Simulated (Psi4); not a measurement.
# r2SCAN/cc-pVTZ run of BrF (bromine fluoride)

What is the vertical ionisation energy of BrF (bromine fluoride) at r2SCAN/cc-pVTZ? 

The calculation is run with Psi4 1.11.

2 further runs of the same task are left out: 2 that didn't finish.

**Measured values to compare with.**

From NIST CCCBDB, for the gas: dipole moment 1.42 D.

The runs below are set against these values where they give the same quantity.

### 1 The molecule

BrF: 2 atoms, total charge 0, spin state singlet. SMILES: `FBr`. Geometry: relaxed at PBE0-D4/def2-TZVP.

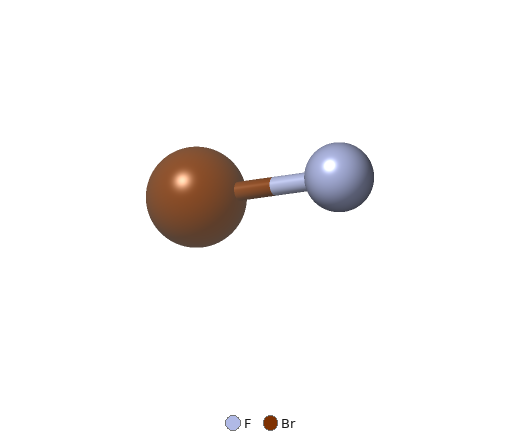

The structure, seen from a chosen angle (fluorine light blue, bromine brown).

### 2 The energy at r2SCAN/cc-pVTZ

Contents of brf.json:

```json
{
 "schema_name": "qcschema_input",
 "schema_version": 1,
 "molecule": {
  "schema_name": "qcschema_molecule",
  "schema_version": 2,
  "symbols": ["F", "Br"],
  "geometry": [0.0, 0.0, 0.04386054, 0.0, 0.0, 3.3575331],
  "molecular_charge": 0,
  "molecular_multiplicity": 1,
  "fix_symmetry": "c1"
 },
 "driver": "energy",
 "model": {
  "method": "r2scan",
  "basis": "cc-pVTZ"
 },
 "keywords": {
  "puream": true,
  "e_convergence": 1e-09,
  "d_convergence": 1e-08,
  "scf_type": "pk",
  "dft_radial_points": 99,
  "dft_spherical_points": 590,
  "scf_properties": ["WIBERG_LOWDIN_INDICES", "QUADRUPOLE", "LOWDIN_CHARGES"]
 }
}
```

Launch:

```console
psi4 --qcschema brf.json -n 1 --memory 2200MB
```

stdout (excerpt; [...] marks lines left out):

```text
[...]
  Running in c1 symmetry.
[...]
  Nuclear repulsion =   95.060690003722030
[...]
  Multiplicity = 1
[...]
  Nalpha       = 22
  Nbeta        = 22
[...]
    Number of basis functions: 73
[...]
   @RKS iter   1: -2673.73760879910196   -1.31780e+00   1.55123e-02 DIIS/ADIIS
[...]
   @RKS iter  10: -2673.95920597922122   -8.18545e-12   2.57853e-09 DIIS
[...]
    Orbital Energies [Eh]
    ---------------------
    Doubly Occupied:
       1A   -482.303549     2A    -62.375946     3A    -56.160143
       4A    -56.153388     5A    -56.153388     6A    -24.524543
       7A     -8.702343     8A     -6.515840     9A     -6.491505
      10A     -6.491505    11A     -2.611755    12A     -2.605607
      13A     -2.605607    14A     -2.588002    15A     -2.588002
      16A     -1.173964    17A     -0.756882    18A     -0.483965
      19A     -0.423234    20A     -0.423234    21A     -0.282029
      22A     -0.282029
[...]
  @RKS Final Energy: -2673.95920597922122
   => Energetics <=
    Nuclear Repulsion Energy =             95.0606900037220299
    One-Electron Energy =               -3909.7066747575208865
    Two-Electron Energy =                1242.3805708986935770
    DFT Exchange-Correlation Energy =    -101.6937921241162002
    Empirical Dispersion Energy =           0.0000000000000000
    VV10 Nonlocal Energy =                  0.0000000000000000
    Total Energy =                      -2673.9592059792212240
[...]
 Multipole Moments:
 ------------------------------------------------------------------------------------
     Multipole            Electronic (a.u.)      Nuclear  (a.u.)        Total (a.u.)
 ------------------------------------------------------------------------------------
 L = 1.  Multiply by 2.5417464519 to convert [e a0] to [Debye]
 Dipole X            :         -0.0000000            0.0000000           -0.0000000
 Dipole Y            :          0.0000000            0.0000000            0.0000000
 Dipole Z            :          2.0219293           -1.5337389            0.4881904
 Magnitude           :                                                    0.4881904
 L = 2.  Multiply by 1.3450342976 to convert [e a0^2] to [Debye ang]
 Quadrupole XX       :        -17.1571257            0.0000000          -17.1571257
 Quadrupole XY       :         -0.0000000            0.0000000           -0.0000000
[...]
```

The result, in JSON:

```text
{
 "driver": "energy",
 "model": {
  "method": "r2scan",
  "basis": "cc-pVTZ"
 },
 "success": true,
 "return_result": -2673.959205979221,
 "properties": {
  "calcinfo_nbasis": 73,
  "calcinfo_nmo": 73,
  "calcinfo_nalpha": 22,
  "calcinfo_nbeta": 22,
  "calcinfo_natom": 2,
  "nuclear_repulsion_energy": 95.06069000372203,
  "return_energy": -2673.959205979221,
  "scf_one_electron_energy": -3909.706674757521,
  "scf_two_electron_energy": 1242.3805708986936,
  "scf_xc_energy": -101.6937921241162,
  "scf_dipole_moment": [-8.21207944610759e-15, 8.372864001403467e-15, 0.48819041471938673],
  "scf_total_energy": -2673.959205979221,
  "scf_iterations": 10
 }
}
```

It took 47 s on 1 thread of Intel Xeon at 2.50GHz (Skylake/Cascade Lake), shared host; peak memory 1.6 GiB.

### 3 The doublet cation

Contents of job.in:

```
memory 2.2 GB

molecule {
  1 2
  F      0.00000000     0.00000000     0.04386054
  Br     0.00000000     0.00000000     3.35753310
  units au
  symmetry c1
  no_reorient
  no_com
}

set {
  reference            uks
  puream               true
  e_convergence        1e-09
  d_convergence        1e-08
  scf_type             pk
  dft_radial_points    99
  dft_spherical_points 590
  maxiter              100
}

e_tot, wfn = energy("r2scan/cc-pVTZ", return_wfn=True)
```

Launch:

```console
psi4 job.in job.out -n 1
```

job.out (excerpt; [...] marks lines left out):

```text
[...]
  Running in c1 symmetry.
[...]
  Nuclear repulsion =   95.060690003722030
[...]
  Multiplicity = 2
[...]
  Nalpha       = 22
  Nbeta        = 21
[...]
    Number of basis functions: 73
[...]
   @UKS iter   1: -2673.37612296389443   -9.56312e-01   1.38172e-02 DIIS/ADIIS
[...]
   @UKS iter  12: -2673.52826549291331   -2.27374e-11   6.42986e-09 DIIS
[...]
   @S^2 Observed:                7.537613189E-01
[...]
    Orbital Energies [Eh]
    ---------------------
    Alpha Occupied:
       1A   -482.696231     2A    -62.764163     3A    -56.547602
       4A    -56.547438     5A    -56.540175     6A    -24.877235
       7A     -9.089224     8A     -6.897354     9A     -6.891865
      10A     -6.871072    11A     -2.998975    12A     -2.998444
      13A     -2.982861    14A     -2.979549    15A     -2.975304
      16A     -1.507232    17A     -1.122723    18A     -0.813838
      19A     -0.769263    20A     -0.742117    21A     -0.656971
      22A     -0.612835
    Alpha Virtual:
      23A     -0.489070    24A     -0.032306    25A     -0.008151
[...]
  @UKS Final Energy: -2673.52826549291331
   => Energetics <=
    Nuclear Repulsion Energy =             95.0606900037220299
    One-Electron Energy =               -3893.5453320977130716
    Two-Electron Energy =                1226.2765433287058841
    DFT Exchange-Correlation Energy =    -101.3201667276282052
    Empirical Dispersion Energy =           0.0000000000000000
    VV10 Nonlocal Energy =                  0.0000000000000000
    Total Energy =                      -2673.5282654929133059
[...]
 Multipole Moments:
 ------------------------------------------------------------------------------------
     Multipole            Electronic (a.u.)      Nuclear  (a.u.)        Total (a.u.)
 ------------------------------------------------------------------------------------
 L = 1.  Multiply by 2.5417464519 to convert [e a0] to [Debye]
 Dipole X            :          0.0000000            0.0000000            0.0000000
 Dipole Y            :          0.0000000            0.0000000            0.0000000
 Dipole Z            :       -114.6202249          117.9084034            3.2881785
 Magnitude           :                                                    3.2881785
[...]
```

It took 61 s on 1 thread of Intel Xeon at 2.50GHz (Skylake/Cascade Lake), shared host; peak memory 1.6 GiB.

### 4 Summary of results

Level: r2SCAN/cc-pVTZ.

| quantity | value |
| --- | --- |
| singlet BrF: total energy | -2673.95921 Eh |
| singlet BrF: dipole moment | 1.24 D |
| singlet BrF: HOMO energy | -7.67 eV |
| singlet BrF: LUMO energy | -4.29 eV |
| singlet BrF: HOMO–LUMO gap | 3.38 eV |
| doublet cation: total energy | -2673.52827 Eh |
| doublet cation: HOMO energy (highest over α and β) | -16.34 eV |
| doublet cation: LUMO energy (lowest over α and β) | -15.64 eV |
| doublet cation: ⟨S²⟩ | 0.754 |
| vertical ionisation energy (to the doublet cation) | 11.726 eV |

**Reading.** The vertical ionisation energy comes to 11.73 eV (270 kcal/mol). The negative HOMO energy of the first species, 7.67 eV, lies 4.05 eV below that difference. At r2SCAN/cc-pVTZ: Experiment gives 1.42 D for the dipole moment (NIST CCCBDB), so the computed value is 0.18 D (13 %) too low.
